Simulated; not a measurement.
# Charge state +1 of H_S in CaS (Fm-3m), part 2 of 2

One charge state (+1) of a hydrogen on a lattice site in CaS (Fm-3m), run in a cell of 54 host atoms with 1 S taken out and 1 H put in.

Plane-wave PAW DFT, LDA; relaxation and single points of a defect supercell at fixed charge in a uniform background.

So far: The starting structure; Relaxing the atoms, LDA.

### 3. Single point on the relaxed structure

Level of this step: plane-wave PAW DFT, LDA; single point of a charged defect supercell on the structure relaxed with LDA.

The relaxed structure is kept and the sampling changed to a 2×2×2 shifted mesh. This run also reports how far each state near the gap is spread.

The sampling is now a 2×2×2 shifted mesh.

qp1.point/input.yaml

```yaml
crystal:
  checkpoint: "../qp1.relax_smeared.run"
  host: checkpoint
total_charge: 1
basis:
  ecutwfc: 420
  xc_grid: 2
hamiltonian:
  xc: lda
kpoints:
  mp_grid: { grid: [2, 2, 2], shift: [0.5, 0.5, 0.5] }
scf:
  occupations: { method: fermi_dirac, width: 0.01 }
  max_iter: 60
output:
  forces: true
  eigenvalues: true
  charged_corrections:
    epsilon: 5.32
    static_epsilon: 11.01
    defect_position: [0.5, 0.5, 0.5]
  eigenstates: { localisation: true }
  populations: true
  band_densities: [{ bands: [v1, v1] }, { bands: [c1, c1] }]
  write_density: true
  write_potential: true
  volumetric_format: npy
checkpoint:
  write: "../qp1.point.run"
  compress: false
  write_wavefunctions: false
  write_every: 100000
```

Launch:

```bash
$ dft run input.yaml --threads 4 --pin off --max-ram 7536MiB --backend cpu --events-out ev --progress --plain --runs-dir out
```

Numbers of over 12 decimals in the logs are rounded to 6 here.

Log:

```text
[...]
crystal.checkpoint: the structure is that of <dir>, a `relax` run, at its step 5: its result, under lda at a charge of 1 e; 54 atoms read, 0 with a starting moment; no density is read with it (checkpoint.read); crystal.structure_sha256 for this input is
[...]
Crystal: 54 atoms, lattice volume = 1162.771 Å³
Basis set: ecut = 420 eV, 22659 PW (Γ), exchange–correlation on 160×160×160 points (8 copies of the dense FFT grid, shifted against one another)
Bands: 267, of which v1, the nominal top of the filled ones, is band 213 counted from 1 (212 counted from 0)
Symmetry: 1 space group operations
[...]
k-points: 4 of 8 (time reversal used)
[...]
SCF iter   1: F=—  HF=-70611.730064 eV  |F-HF|=—  |Δ(HF+E_count)|=         —  Δρ=6.12e-3  dr2=5.34e-1  ethr=1.77e-3  ⟨swp⟩=10.5  Hψ=5703  notcnv=0  defer=115
[...]
SCF iter   8: F=-70611.569148 eV  HF=-70611.569148 eV  |F-HF|=1.03e-9  |Δ(HF+E_count)|=   2.44e-8  Δρ=6.27e-7  dr2=4.99e-9  ethr=2.35e-11  ⟨swp⟩=7.0  Hψ=5552  notcnv=0
SCF 1 converged in 8 iterations: F = -70611.569148 eV  dr2 = 4.99e-9
[...]
SCF converged after 8 iterations
Free energy (F): -70611.569148 eV
[...]
Internal energy: -70611.569148 eV  (E = F + TS)
E sigma→0 (E₀):  -70611.569148 eV
Fermi energy:    7.381034 eV
[...]
--- Forces (eV/Å), atoms counted from 1 ---
  atom   1  Ca    -0.00127111     0.00069053     0.00054466
  atom   2  S      0.00217113     0.00348859     0.00432024
  [... 25 atoms left out ...]
  atom  28  H     -0.00111640     0.00080942     0.00073074
  atom  29  Ca    -0.00018830     0.00012343     0.06922799
  [... 3 atoms left out ...]
  atom  33  Ca     0.00067445     0.06937471    -0.00042798
  [... 1 atom left out ...]
  atom  35  Ca    -0.06970800    -0.00003092    -0.00148090
  [... 4 atoms left out ...]
  atom  40  S     -0.00488717     0.00552516     0.00056120
  [... 3 atoms left out ...]
  atom  44  S     -0.00389724     0.00017515     0.00386658
  atom  45  Ca     0.07066776    -0.00020070    -0.00043059
  atom  46  S     -0.00050222     0.00565914     0.00486374
  atom  47  Ca    -0.00022108    -0.07267545     0.00075854
  [... 3 atoms left out ...]
  atom  51  Ca     0.00057763     0.00071491    -0.07258986
  [... 3 atoms left out ...]
  max |Σ_I F_I| component: 1.51e-8 eV/Å
--- Charged-cell corrections in eV (Makov–Payne, q = +1.000 e, ε = 5.320 of the electrons, 11.010 with the ions) ---
[...]
E_corr1          = +0.371722  (monopole, q²α_M/2εL)
  F Makov-Payne    = n/a  (the rows are of the electrons' constant alone; dft place-levels tells what screens the charge)
[...]
--- Band table (eV) ---
[...]
[... further k-points left out ...]
--- Löwdin populations: 54 sites ---
  site symbol       q [e]
     0     Ca      8.4350
     1      S      7.2512
  [... 25 atoms left out ...]
    27      H      1.5818
    28     Ca      8.4466
  [... 3 atoms left out ...]
    32     Ca      8.4466
  [... 1 atom left out ...]
    34     Ca      8.4466
  [... 4 atoms left out ...]
    39      S      7.2527
  [... 3 atoms left out ...]
    43      S      7.2527
    44     Ca      8.4465
    45      S      7.2527
    46     Ca      8.4464
  [... 3 atoms left out ...]
    50     Ca      8.4464
  [... 3 atoms left out ...]
  spilling = 0.018833 (of n_electrons = 426.000000)
--- Band densities, each state counted as filled ---
  window                                       electrons  max residual (eV)  cut levels
  bands: [v1, v1]                               2.000000             2.2e-9           1
  bands: [c1, c1]                               2.000000             2.3e-4           0
```

The job ended after 1.8 min (4 threads of Arm Neoverse V1, shared host; peak memory 5.1 GiB; 7 min of CPU time).

Reading the cycles: dr2 is the Hartree energy of the density residual (eV), the measure of convergence; HF is the Harris–Foulkes estimate of the energy, which meets the free energy F at convergence.

Under LDA at a 2×2×2 shifted mesh the largest force component on this structure is 0.07 eV/Å.

From eigenstates.tsv, first k-point; energies on the run's zero. The participation number counts the atoms that a state is spread over, of 54; bands count from 0.

```tsv
spin	band	energy (eV)	occupation	participation	largest share on	share
both	207	5.615	2.00	25.4	S20	0.07
both	208	5.615	2.00	25.4	S4	0.09
both	209	5.632	2.00	28.9	S4	0.05
both	210	5.972	2.00	32.8	S2	0.04
both	211	6.168	2.00	30.4	S8	0.05
both	212	6.168	2.00	30.4	S20	0.05
both	213	8.767	0.00	49.5	Ca1	0.03
both	214	8.782	0.00	50.1	Ca1	0.03
both	215	8.782	0.00	50.1	Ca1	0.03
both	216	9.096	0.00	48.5	Ca27	0.03
both	217	9.126	0.00	49.1	Ca39	0.03
```

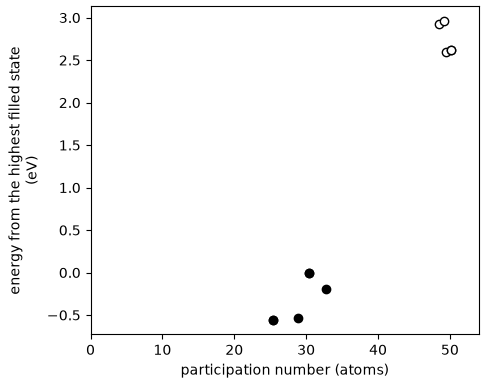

States next to the filling edge at the first k-point: energy against spread. Filled marks are occupied, open marks empty.

Under LDA at the first k-point of a 2×2×2 shifted mesh, the highest filled state is spread over 30 of 54 atoms, and the lowest empty one, 2.60 eV above it, is spread over 49 of 54 atoms.

Valence electrons by atom (Löwdin), nearest atoms first, with the excess over far atoms of the same element, which can also hold differences between inequivalent host sites (the log counts sites from 0):

```tsv
atom	distance from the centre (Å)	electrons	excess
H28	0.01	1.582	-
Ca45	2.84	8.446	0.009
Ca47	2.84	8.446	0.009
Ca51	2.84	8.446	0.009
Ca29	2.84	8.447	0.009
Ca35	2.85	8.447	0.009
Ca33	2.85	8.447	0.009
S40	3.89	7.253	0.003
```

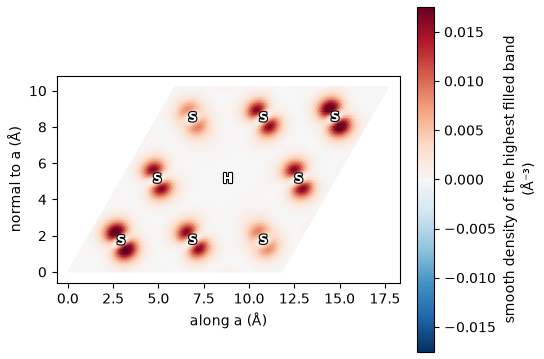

Smooth density of the highest filled band in the ac plane at fractional y = 0.500, through the centre, with atoms of S and H within 0.45 Å of it.

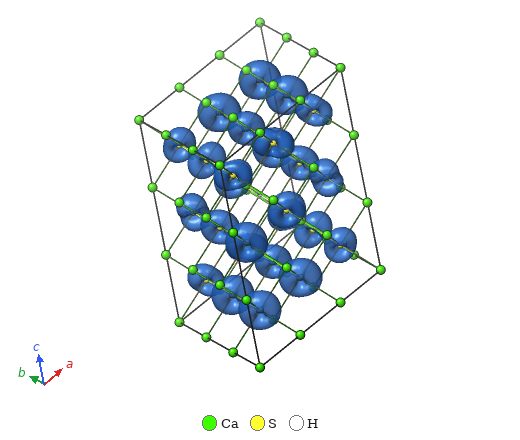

Surface of smooth density of the highest filled band = 0.0062 Å⁻³, which holds about 50 % of the integral of its size. Bonds to atoms that aren't drawn are left out. H lies hidden behind other atoms in this view.

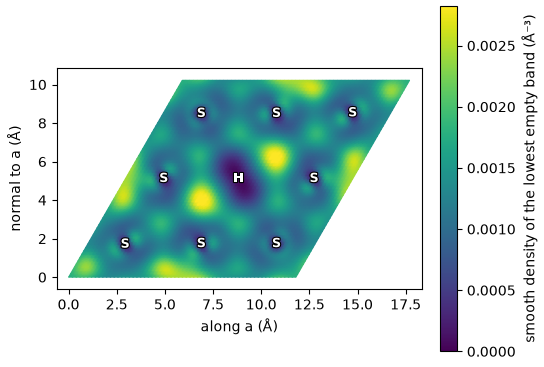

Smooth density of the lowest empty band in the ac plane at fractional y = 0.500, through the centre, with atoms of S and H within 0.45 Å of it.

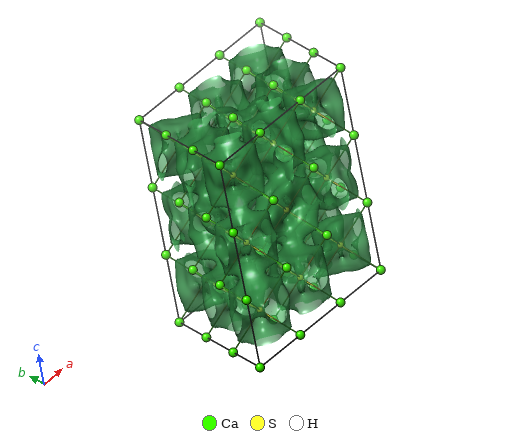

Surface of smooth density of the lowest empty band = 0.0015 Å⁻³, which holds about 70 % of the integral of its size. Bonds to atoms that aren't drawn are left out. H lies hidden behind other atoms in this view.

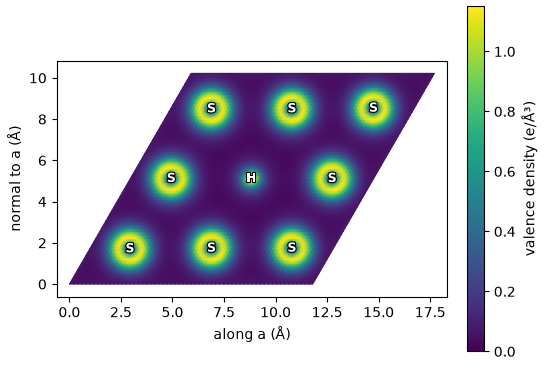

Valence density in the ac plane at fractional y = 0.500, through the centre, with atoms of S and H within 0.45 Å of it. It is the smooth field of the valence electrons, not physical close to the nuclei.

From the caveats of place-levels on the LDA run of this state at a 2×2×2 shifted mesh, each cut to its opening words:

- charge +1: it parts from the run at its places by a charge that spreads by about 4.5 Å along one vector (1.7 Å or more is wide), by its potential at epsilon 5.32, taken [...]
- charge +1: its alignment with the host at atomic sites is doubtful: the cell is too small to show whether the defect's potential has decayed: take a larger one

### 4. Summary of results

```json
{
  "charge": "+1",
  "total moment": "none, the run has no spin polarisation",
  "energy gained in the first finished relaxation of this state as set up": "0.59 eV, from the randomly displaced start",
  "largest displacement from the ideal sites": "0.06 Å",
  "neighbours of H28": "Ca 2.84, Ca 2.84, Ca 2.84, Ca 2.84, Ca 2.85, Ca 2.85 Å",
  "move of H28 off its site": "0.00 Å",
  "highest filled state at the first k-point": "spread over 30 of 54 atoms",
  "lowest empty state at the first k-point": "2.60 eV above it, spread over 49 of 54 atoms"
}
```

In words: At charge +1 the cell relaxes by 0.59 eV from its start (a figure that depends in part on that start) in its first finished relaxation; after the last one (LDA) atoms stand up to 0.06 Å from the ideal sites; at the first k-point the highest filled state is spread over 30 of 54 atoms and the lowest empty one lies 2.60 eV above it. place-levels (LDA) holds charge +1 at 0 μB. The energy fell by 0.594 eV from the randomly displaced start; against the sites as typed, Ca47 ends farthest off, by 0.06 Å, once the mean shift is taken out. Against a neutral run at the same places, place-levels reads the difference in charge as wide (4.54 Å where it is widest against the cell, wide from 1.67 Å); the carrier so read can be that of either run. What this leaves open: LDA makes the gap too small and tends to spread out bound carriers.

[Logs are printed without paths, hosts, clocks, repeated set-up lines and the standing remarks that a program may print on its own settings, such as how far it seeks lower states.]

[Hosts, paths, dates, database ids (printed as entryN), source tags and the programs' standing remarks are cut or masked in the printed files.]

[A defect's name tells the site on which it was built; relaxed atoms can leave that site.]

[For some hosts the program warned that the k-mesh of the response run may be too coarse for force constants and the static dielectric constant; such warnings are not shown here.]
